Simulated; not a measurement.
## YB4Mo (Pbam) (144 atoms): a short ab initio trajectory

Wanted: a short trajectory of YB4Mo (Pbam) (144 atoms) with its pair distributions.

Calculated with an electronic-structure code; Kohn-Sham DFT, LDA, PAW (set soft_2), plane waves.

## Step 1: The starting structure

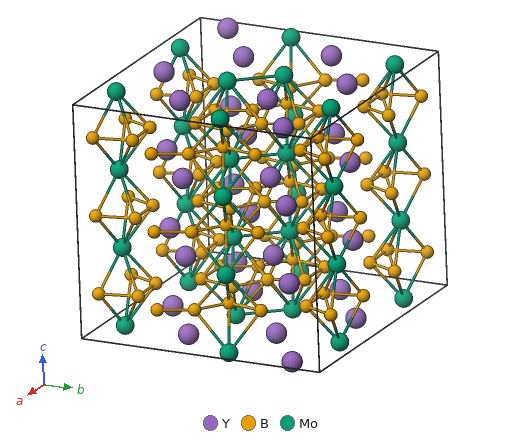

Start, viewed slightly off an axis; yttrium purple, boron orange, molybdenum teal. Some periodic images of atoms are drawn too.

The cell holds 144 atoms: 24 Y, 96 B and 24 Mo. Cell: a = 12.032 Å, b = 11.650 Å, c = 10.794 Å, α = 90.0°, β = 90.0°, γ = 90.0°. It derives from YB4Mo (Pbam), repeated 2×1×3. YB4Mo, space group Pbam, structure from the Crystallography Open Database, 2 x 1 x 3 conventional cells; positions as listed.

What the set-up can't give: The Brillouin zone is sampled at Γ only, in a cell whose shortest periodic width is 11 Å.

## Step 2: Single point at the start

A single point comes first, to see the forces before anything moves.

Input file input.yaml:

```yaml
crystal:
  lattice:
    - [12.032, 0.0, 0.0]
    - [0.0, 11.65, 0.0]
    - [0.0, 0.0, 10.794]
  atoms:
    - { symbol: "Y", position: [0.0645, 0.15, 0.0] }
    - { symbol: "Y", position: [0.4355, 0.85, 0.0] }
    - { symbol: "Y", position: [0.1855, 0.65, 0.0] }
    - { symbol: "Y", position: [0.3145, 0.35, 0.0] }
    [... 134 atom lines left out ...]
    - { symbol: B, position: [0.5575, 0.55, 0.83333] }
    - { symbol: B, position: [0.9425, 0.45, 0.83333] }
    - { symbol: Mo, position: [0.5655, 0.416, 0.66667] }
    - { symbol: Mo, position: [0.9345, 0.584, 0.66667] }
    - { symbol: Mo, position: [0.6845, 0.916, 0.66667] }
    - { symbol: Mo, position: [0.8155, 0.084, 0.66667] }
kpoints:
  mp_grid: { grid: [1, 1, 1] }
hamiltonian:
  xc: lda
scf:
  occupations: { method: fermi_dirac, width: 0.025 }
output:
  forces: true
```

Command:

```sh
dft run input.yaml --threads 4 --pin off --max-ram 8192MiB --backend cpu --events-out ev --progress --plain --runs-dir out
```

Run time: 20 s. Hardware: 4 threads of Arm Neoverse V1, shared host; peak memory 2.3 GiB.

The program notes that positions were snapped to a detected symmetry.

Numbers from this run:

| Item | Value |
| --- | --- |
| free energy | -220583.0173 eV |
| free energy per atom | -1531.8265 eV/atom |
| SCF cycles | 6 |
| r.m.s. force component | 1.121 eV/Å |
| longest force | 3.487 eV/Å |
| Fermi energy | 14.46 eV |

The r.m.s. force component of 1.1 eV/Å sets the starting point.

Length of the force by element:

```tsv
element	coordination	atoms	mean length of the force (eV/Å)	spread	least	most
B	all	96	2.06	1.11	0.560	3.49
Mo	all	24	0.775	0	0.775	0.775
Y	all	24	0.354	0	0.354	0.354
```

## Step 3: Dynamics started at 300 K

Without a thermostat the total energy must stay constant, which tests forces and time step. The time step is 1.0 fs.

Edit input.yaml of step 2 so:

```diff
@@ -15 +15,8 @@
   forces: true
+md:
+  timestep: 1.0
+  n_steps: 134
+  ensemble: nve
+  temperature: 300
+  initial_velocities: maxwell_boltzmann
+  seed: 5501
```

It took 33 min on 4 threads; peak memory 2.5 GiB.

The program notes that it switched symmetry off.

Rows from the run:

```tsv
time (fs)	T (K)	potential (meV/atom)	conserved (meV/atom)
0.0	300	0.0	0.00
9.0	744	-57.2	-0.27
18.0	400	-13.0	-0.12
27.0	533	-30.1	-0.24
36.0	628	-42.3	-0.22
45.0	221	10.2	0.00
54.0	758	-59.2	-0.36
63.0	352	-6.7	0.00
71.0	594	-38.0	-0.26
80.0	552	-32.5	-0.16
89.0	473	-22.3	-0.10
98.0	669	-47.7	-0.28
107.0	396	-12.3	-0.06
116.0	615	-40.7	-0.23
125.0	389	-11.5	-0.11
134.0	546	-31.8	-0.21
```

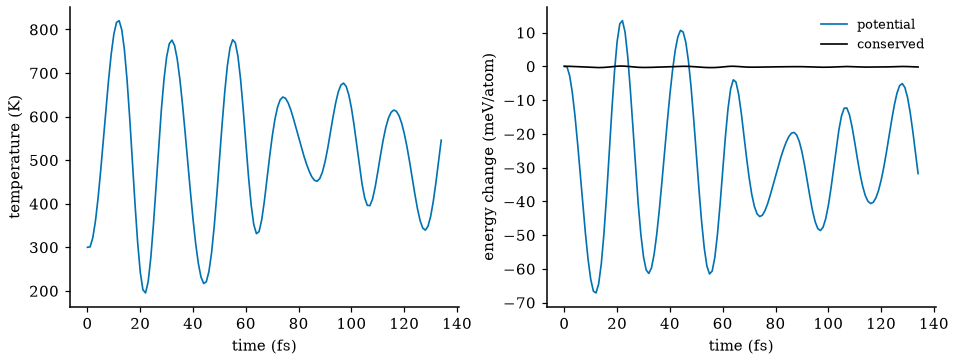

Temperature and energies against time.

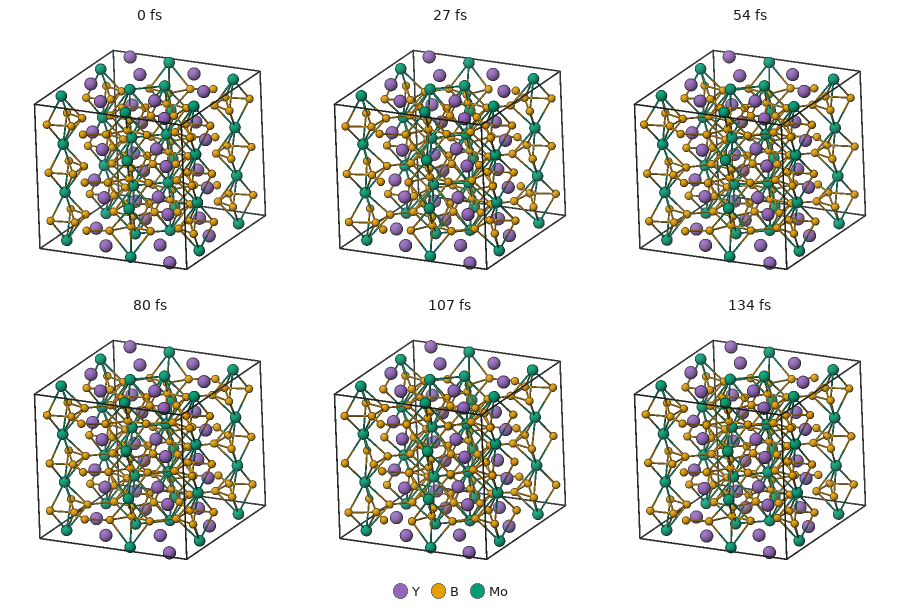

6 frames of the run.

Mean square displacement from the first frame to the last: Y 0.0088 Å², B 0.011 Å², Mo 0.0026 Å².

The mean square displacement by time lag:

```tsv
time lag (fs)	B (Å²)	Mo (Å²)	Y (Å²)
1.0	1.6e-4	5.1e-6	5.2e-6
3.0	0.00140	4.6e-5	4.6e-5
9.0	0.0113	4.0e-4	4.1e-4
12.0	0.0182	6.9e-4	7.2e-4
17.0	0.0283	0.00131	0.00140
20.0	0.0320	0.00176	0.00191
23.0	0.0331	0.00225	0.00248
28.0	0.0296	0.00314	0.00354
31.0	0.0252	0.00370	0.00424
36.0	0.0170	0.00464	0.00547
39.0	0.0130	0.00520	0.00625
45.0	0.00990	0.00626	0.00782
47.0	0.0107	0.00659	0.00834
50.0	0.0133	0.00705	0.00911
56.0	0.0217	0.00781	0.0106
58.0	0.0244	0.00801	0.0110
64.0	0.0286	0.00842	0.0123
67.0	0.0278	0.00854	0.0128
```

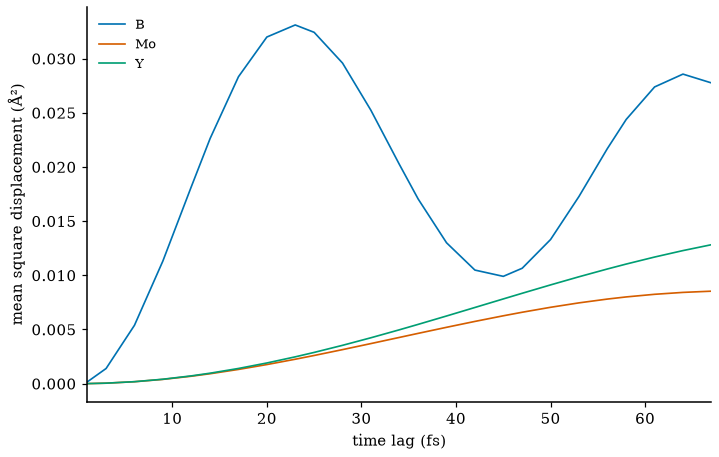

Mean square displacement, plotted against time lag.

Over the second half of 134 fs the temperature averages 521 K with swings of 92 K r.m.s. The conserved energy stays within 0.38 meV/atom. From first frame to last B has the largest mean square displacement, 0.011 Å² at the end; the farthest move is 0.20 Å. The mean temperature of 521 K lies well off the 300 K of the input: without a thermostat, the energy that the start releases heats the cell. The run spans 0.13 ps, too short for its means to be equilibrium values.

## Step 4: Structure statistics late in the run

The g(r) is a mean over the second half; what follows it is taken at the last frame.

Bonds before and after, by the cutoffs listed below:

```tsv
pair	bonds before	bonds after	mean before (Å)	mean after (Å)	spread before (Å)	spread after (Å)
B-Mo	240	240	2.327	2.338	0.043	0.050
B-Y	336	336	2.786	2.780	0.062	0.073
```

Density 6.01 g/cm³, 10.51 Å³ an atom.

Mean of 15 frames. g(r), total and by pair (bins of 0.2 Å):

```tsv
r (Å)	total	B-B	B-Mo	B-Y	Mo-Mo	Mo-Y	Y-Y
1.50	0.05	0.11	0.00	0.00	0.00	0.00	0.00
1.70	1.34	3.01	0.00	0.00	0.00	0.00	0.00
1.90	1.08	2.42	0.00	0.00	0.00	0.00	0.00
2.10	0.12	0.26	0.01	0.00	0.00	0.00	0.00
2.30	1.87	0.00	8.38	0.00	0.17	0.00	0.00
2.50	0.81	0.00	2.84	0.28	3.94	0.00	0.00
2.70	1.89	0.31	0.00	7.88	0.00	0.00	0.00
2.90	1.34	1.29	0.00	3.39	0.00	0.29	0.00
3.10	0.93	0.85	0.00	0.00	0.00	9.75	0.00
3.30	0.56	1.21	0.00	0.00	0.00	0.35	0.00
3.50	0.47	0.76	0.06	0.00	2.21	0.00	2.18
3.70	0.95	0.50	2.50	0.00	1.67	0.00	4.50
3.90	1.00	1.18	1.82	0.00	0.00	0.00	2.41
4.10	1.23	2.18	0.01	1.16	0.00	0.00	0.00
4.30	0.99	0.32	0.46	3.08	2.14	0.00	0.00
4.50	0.59	0.93	0.20	0.55	0.49	0.00	0.00
4.70	1.36	2.09	0.06	0.03	0.02	7.53	0.00
4.90	1.56	1.67	1.68	1.30	3.02	1.33	0.00
5.10	0.82	0.27	2.24	0.69	0.09	0.12	1.24
5.30	0.48	0.51	0.19	0.00	0.00	1.70	4.24
5.50	1.02	1.06	2.08	0.39	0.00	0.00	0.02
5.70	1.40	0.79	1.41	3.22	0.00	0.00	0.70
5.90	1.21	1.85	0.05	1.41	1.11	0.00	0.87
6.10	0.92	1.08	0.29	0.73	5.71	0.00	1.96
6.30	0.68	0.36	1.67	0.21	0.03	1.82	0.00
6.50	0.78	0.25	1.92	0.94	0.00	0.65	0.00
6.70	1.06	0.82	0.61	2.02	0.00	1.52	0.79
6.90	0.84	1.23	0.09	0.63	1.76	0.67	1.77
```

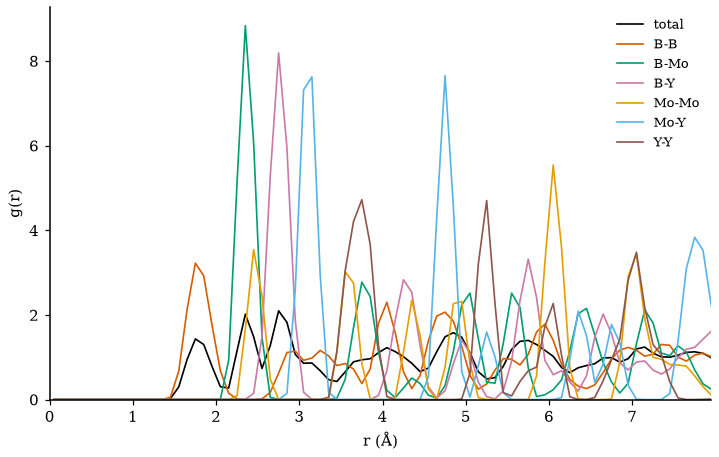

Pair distribution functions, lightly smoothed.

Bonds by pair of elements; cutoffs follow the first minimum of g(r), held within bounds set by covalent radii, and pairs that aren't listed don't count as bonded:

```tsv
pair A-B	cutoff (Å)	bonds	mean length (Å)	spread (Å)	shortest (Å)	B about A	A about B
B-B	2.05	143	1.80	0.098	1.61	2.98	2.98
B-Mo	2.88	240	2.34	0.05	2.22	2.5	10
B-Y	3.27	336	2.78	0.073	2.61	3.5	14
```

The cutoff for B-B falls short of the minimum of g(r), so counts run low and odd coordinations can be artefacts.

How many atoms have how many bonded neighbours:

```tsv
element	mean	8	9	10	14
B	8.98	2	94	0	0
Mo	10	0	0	24	0
Y	14	0	0	0	24
```

Bond length by coordination (bonds to H left out):

```tsv
element	coordination	atoms	mean bond length (Å)
B	8	2	2.40
B	9	94	2.33
```

First main peaks of g(r), for some of the pairs, lie near 1.78 Å (B-B), 2.35 Å (B-Mo), 2.77 Å (B-Y), 2.50 Å (Mo-Mo), 3.10 Å (Mo-Y) and 3.76 Å (Y-Y).

## Step 5: Single point at the last frame

The last frame is solved again with fuller output, to read the electronic structure of a thermally displaced geometry.

Input file input.yaml:

```yaml
crystal:
  lattice:
    - [12.032, 0.0, 0.0]
    - [0.0, 11.65, 0.0]
    - [0.0, 0.0, 10.794]
  atoms:
    - { symbol: "Y", position: [0.06367, 0.15606, 0.00073] }
    - { symbol: "Y", position: [0.43768, 0.84671, 0.99541] }
    - { symbol: "Y", position: [0.18593, 0.65376, 0.00461] }
    - { symbol: "Y", position: [0.3053, 0.34868, 0.00687] }
    [... 134 atom lines left out ...]
    - { symbol: B, position: [0.55167, 0.55076, 0.8366] }
    - { symbol: B, position: [0.94795, 0.45641, 0.83131] }
    - { symbol: Mo, position: [0.56341, 0.41771, 0.6688] }
    - { symbol: Mo, position: [0.93475, 0.5882, 0.66401] }
    - { symbol: Mo, position: [0.68791, 0.916, 0.67032] }
    - { symbol: Mo, position: [0.81298, 0.08477, 0.66785] }
kpoints:
  mp_grid: { grid: [1, 1, 1] }
hamiltonian:
  xc: lda
scf:
  occupations: { method: fermi_dirac, width: 0.025 }
output:
  forces: true
  stress: true
  populations: true
  dos:
    method: { smearing: { sigma: 0.08 } }
    de: 0.1
    projected: { site_lists: { B: [B], Mo: [Mo], "Y": ["Y"] } }
  eigenvalues: true
  write_density: true
  write_potential: true
  volumetric_format: npy
```

It took 44 s on 4 threads; peak memory 2.4 GiB.

The run gave:

```
free energy                             : -220587.5925 eV
free energy per atom                    : -1531.8583 eV/atom
SCF cycles                              : 7
pressure                                : -3.351 GPa
r.m.s. force component                  : 0.9767 eV/Å
longest force                           : 3.238 eV/Å
Fermi energy                            : 14.51 eV
levels partly filled by over 2 per cent : 4
spilling of the projection              : 0.001935
```

Length of the force by element:

```tsv
element	coordination	atoms	mean length of the force (eV/Å)	spread	least	most
B	all	96	1.8	0.653	0.49	3.24
Mo	all	24	1.17	0.618	0.240	2.38
Y	all	24	0.805	0.324	0.145	1.49
```

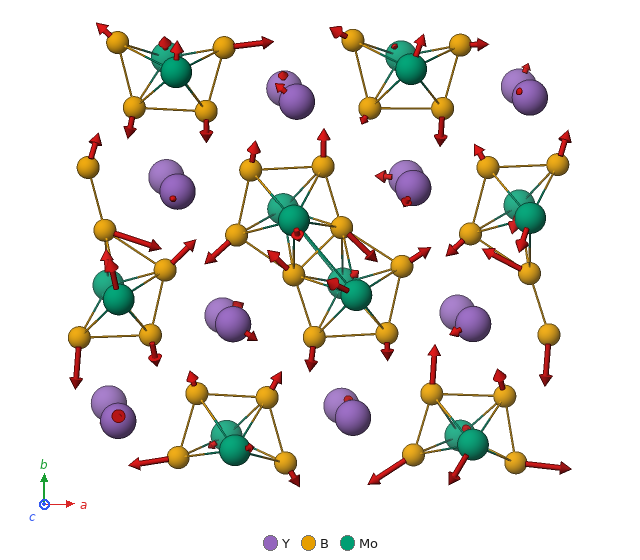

Forces as arrows; the longest in the cell is 3.24 eV/Å. Drawn is a slice 4 Å thick, seen along the normal of the ab plane.

Löwdin charges by element (they lack the spilled electrons, 0.012 e an atom on average):

```tsv
element	coordination	atoms	mean charge (e)	spread	least	most
B	all	96	-0.325	0.015	-0.351	-0.291
Mo	all	24	0.651	0.0078	0.634	0.662
Y	all	24	0.719	0.0075	0.707	0.739
```

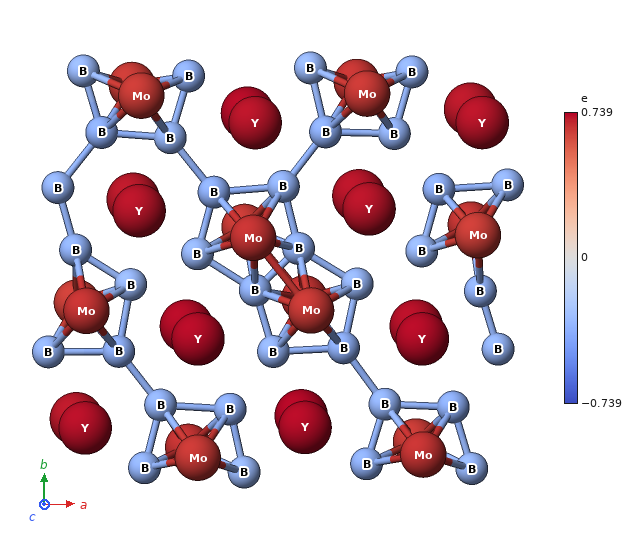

Atoms coloured by Löwdin charge. Drawn is a slice 4 Å thick, seen along the normal of the ab plane.

Density of states as counts of states in windows of 1 eV (from the Fermi level), total and the larger projections:

```tsv
from (eV)	to (eV)	total	B p	Mo d	Y d	B s
-10	-9	27.7	8.0	4.4	2.0	11.2
-9	-8	28.3	10.2	4.4	2.2	9.9
-8	-7	21.8	9.6	3.0	0.9	7.3
-7	-6	16.4	9.1	1.9	1.3	3.5
-6	-5	69.1	39.4	12.1	5.1	8.2
-5	-4	48.0	26.8	13.3	3.1	1.9
-4	-3	74.6	41.1	20.2	8.4	1.8
-3	-2	77.1	43.2	21.2	8.7	1.6
-2	-1	63.2	31.7	18.0	10.1	1.5
-1	0	33.3	7.9	18.6	5.1	0.7
0	1	32.8	8.0	18.4	4.9	0.6
1	2	49.3	12.4	23.2	11.5	0.9
2	3	42.4	12.2	15.3	12.6	1.0
3	4	43.7	11.2	13.2	15.6	2.0
4	5	91.2	17.9	14.6	47.5	6.4
```

The curve was stored every 0.10 eV, coarse against its broadening of 0.08 eV, so these counts are rough.

Between -26 and -10 eV lie 188 more states.

The stored curve holds about 647 of the 888 electrons; the rest, give or take the few that broadening carries across the Fermi level, lie in deeper levels below its range.

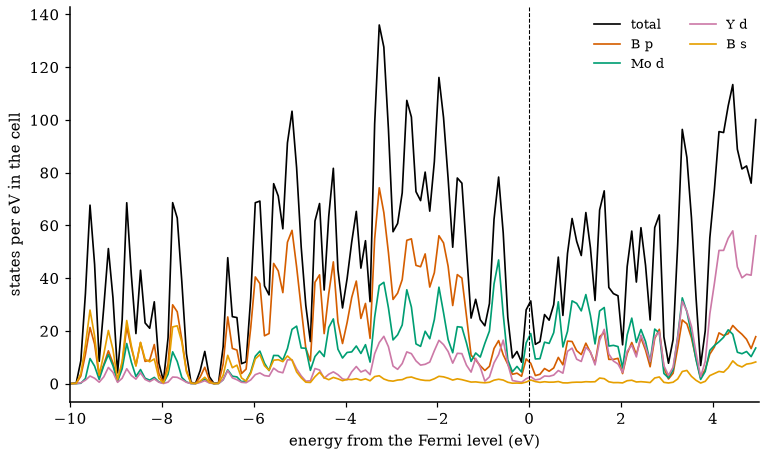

Total and projected density of states, with the broadening of the input.

The levels nearest the highest filled one (over half full), pooled over k-points and spins:

```tsv
level less the highest filled one (eV)	occupation
-0.503	2
-0.499	2
-0.412	2
-0.233	2
-0.0108	1.86
0	1.79
0.102	0.25
0.127	0.1
0.340	0
0.360	0
0.478	0
0.543	0
```

Mean Löwdin charges: B -0.32, Mo +0.65, Y +0.72 e. Within 0.4 eV of the Fermi level the largest share is Mo d (58 % of the projected weight).

## Step 6: Outcome

```yaml
mean_temperature_second_half: 521.3 K
temperature_swing_second_half: 92.32 K
slope_of_the_conserved_energy_against_time_by_least_squares: 0.0376 meV/atom/ps
free_energy_per_atom: -1531.8583 eV/atom
density: 6.008 g/cm³
pressure: -3.351 GPa
r_m_s_force_component: 0.9767 eV/Å
wall_time_of_the_3_dft_runs: 34 min
```

What this shows: Over the second half of 134 fs the temperature averages 521 K with swings of 92 K r.m.s. The conserved energy stays within 0.38 meV/atom. The mean temperature of 521 K lies well off the 300 K of the input: without a thermostat, the energy that the start releases heats the cell. The run spans 0.13 ps, too short for its means to be equilibrium values. Counting bands leaves a spacing of only 0.10 eV (at Γ alone), which the smearing bridges: 4 levels are partly filled by over 2 %, so a gap, if any, is small at this level.

What to keep in mind: Forces of over 1 eV/Å at the start, largest on B, show that the listed positions lie far from a minimum at this level. The pressure of -3.4 GPa is that of one thermal frame at a volume set beforehand, without the kinetic term.

[Logs are printed without paths, hosts, clocks, repeated set-up lines and the standing remarks that a program may print on its own settings, such as how far it seeks lower states.]

[Hosts, paths, dates, database ids (printed as entryN), source tags and the programs' standing remarks are cut or masked in the printed files.]
